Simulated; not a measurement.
MgTe (P6_3mc): refractive index against wavelength

The refractive index of MgTe (P6_3mc) along x below the direct gap (2.56 eV on the mesh) is read from one computed spectrum, n = √(Re ε). x, y and z are the Cartesian axes of the input cell.

It takes space group P6_3mc (No. 186, hexagonal). Conventional cell: a = 4.520 Å, b = 4.520 Å, c = 7.330 Å, α = 90.00°, β = 90.00°, γ = 120.00°. Te on site b has 4 Mg at 2.74 to 2.82 Å as nearest neighbours. Around Mg on site b lie 4 Te at 2.74 to 2.82 Å.

Method: PBE, independent particles, k-mesh 9×9×5 with interpolation inside its cells, Gaussian parameter 0.1 eV.

Launch of the response step: `dft run input.yaml --threads 4 --pin off --max-ram 8192MiB --backend cpu --events-out ev --progress --plain --runs-dir out`. The run took 92 s, on 4 threads of AMD EPYC 7R43 64-Core Processor (Zen 3) (shared host).

```
wavelength (nm)  photon energy E (eV)       n
           3000                 0.413  2.4621
           2000                 0.620  2.4708
           1550                 0.800  2.4813
           1310                 0.946  2.4921
           1064                 1.165  2.5123
            850                 1.459       ?
            700                 1.771  2.5988
```

In the single-oscillator model n² − 1 = E₀E_d/(E₀² − E²), so 1/(n² − 1) = E₀/E_d − E²/(E₀E_d) is linear in E².

Working, on the rows shown:

| x = E² (eV²) | y = 1/(n² − 1) |
| --- | --- |
| 0.170801 | 0.197553 |
| 0.384302 | 0.195892 |
| 0.639837 | 0.193917 |
| 0.895757 | 0.191918 |
| 1.35784 | 0.188265 |
| 3.13716 | 0.173799 |

Means: x̄ = 1.0976, ȳ = 0.19022. Σ(x − x̄)(y − ȳ) = -0.04688, Σ(x − x̄)² = 5.846. Slope = -0.04688 / 5.846 = -0.008019; intercept = ȳ − slope · x̄ = 0.19903. Turned back into n, the line misses the rows shown by at most 0.00072.

Problem. Fill in the last column of the withheld row.

Solution. At x = 2.1276 the line gives y = 0.18196, that is 2.5486. The run gave 2.5479, so the interpolation is off by 0.00074, 0.5 % of the range in the table.

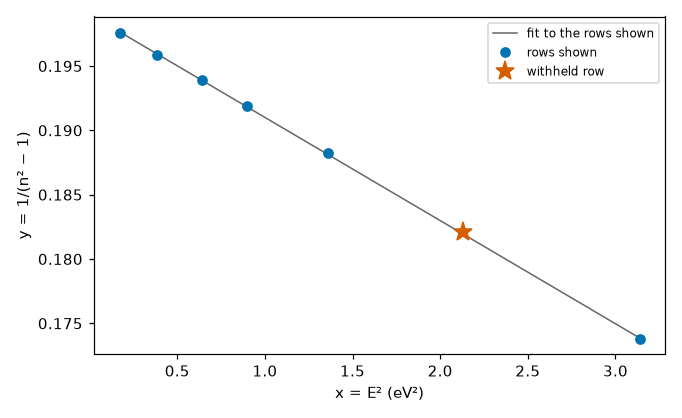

Refitted with all rows, the slope is -0.008003 and the intercept 0.19902. These give E₀ = √(intercept/−slope) = 4.99 eV and E_d = E₀/intercept = 25.1 eV; E₀ is 1.9 times the direct gap. The electronic limit at long wavelengths, without lattice vibrations, is n = √(1 + 1/intercept) = 2.454. Excitons are left out and so are local fields; PBE gaps are as a rule too small. Spin-orbit coupling is left out.

[Logs are printed without paths, hosts, clocks, repeated set-up lines and the standing remarks that a program may print on its own settings, such as how far it seeks lower states.]
